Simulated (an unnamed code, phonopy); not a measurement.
## NaH: free energy at 0 K against volume, fitted and tested on a withheld row

System: NaH, 1 Na and 1 H in the cell, space group Fm-3m. From the study “Grüneisen parameters and expansion of NaH (Fm-3m)”.

Method: DFT PBEsol, scalar-relativistic, plane waves, PAW (unnamed code). Settings shared by all rows: cutoff 420 eV.

Computed values, one withheld:

```csv
volume (Å³/atom),free energy at 0 K (meV/atom)
13.337,4.50
13.543,2.34
13.75,?
13.956,-0.43
14.162,-1.11
14.437,-1.33
```

Q: Fit the rows given and predict the free energy at 0 K at volume = 13.75 Å³/atom.

**Law.** Energy against volume follows the Birch–Murnaghan form, which is a polynomial in the Eulerian strain: second order (which fixes B′ at 4), a parabola in t = (V/13.956)^(−2/3) − 1. In symbols, E = c0 + c1 t + c2 t², with free energy at 0 K in meV/atom.

**Fit.** Least squares on 5 rows gives c0 = -0.43305, c1 = 91.0001 and c2 = 2270.53.

```csv
volume (Å³/atom),t,computed,fit,computed − fit
13.337,0.030707,4.50,4.502,-0.002
13.543,0.020228,2.34,2.337,0.003
13.956,0,-0.43,-0.433,0.003
14.162,-0.009721,-1.11,-1.103,-0.007
14.437,-0.022337,-1.33,-1.333,0.003
```

The slope vanishes at t = -0.02004, so the minimum lies at V = 13.956 × (1 + t)^(−3/2) = 14.39 Å³/atom. There B = V d²E/dV² = (4/9)(1 + t)² (d²E/dt²) / V = 21.6 GPa.

**Prediction.** At volume = 13.75 Å³/atom, t = 0.0099631, so the law predicts 0.699 meV/atom. The computed value is 0.71 meV/atom, 0.011 above the prediction. The row lies between fitted rows, so this is an interpolation. The miss is 2.8 times the rms residual of the fit, 0.004.

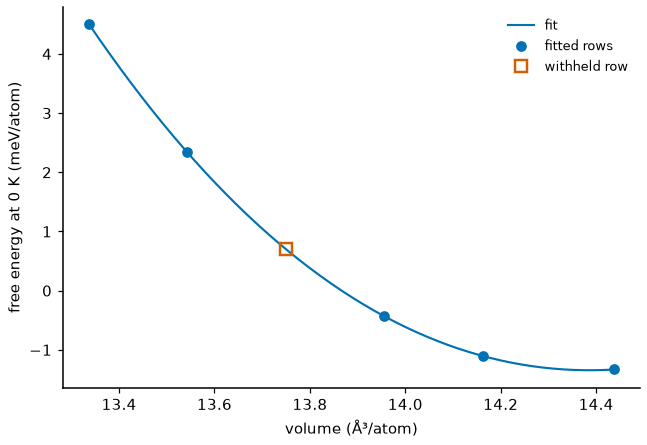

The rows, the fitted law and the withheld row.

Wall times in the study that this comes from, which may hold more runs than are used here (unnamed code, PBEsol, NaH, 2 atoms, cutoff 420 eV), all on 2 threads of Arm Neoverse V1, shared host:

| run | k-mesh | q-mesh | runs | wall time |
| --- | --- | --- | --- | --- |
| SCF | 6×6×6 | – | 1 | 0.35 s |
| cell relaxation | 8×8×8 | – | 2 | 0.86 to 1.6 s each |
| DFPT phonons | 8×8×8 | 4×4×4 | 6 | 44 to 46 s each |
| SCF | 8×8×8 | – | 5 | 0.42 to 0.44 s each |

[Logs are printed without paths, hosts, clocks, repeated set-up lines and the standing remarks that a program may print on its own settings, such as how far it seeks lower states.]

[Hosts, paths, dates, database ids (printed as entryN), source tags and the programs' standing remarks are cut or masked in the printed files.]

[A step with changed settings may run another functional than the one named; its input shows which.]
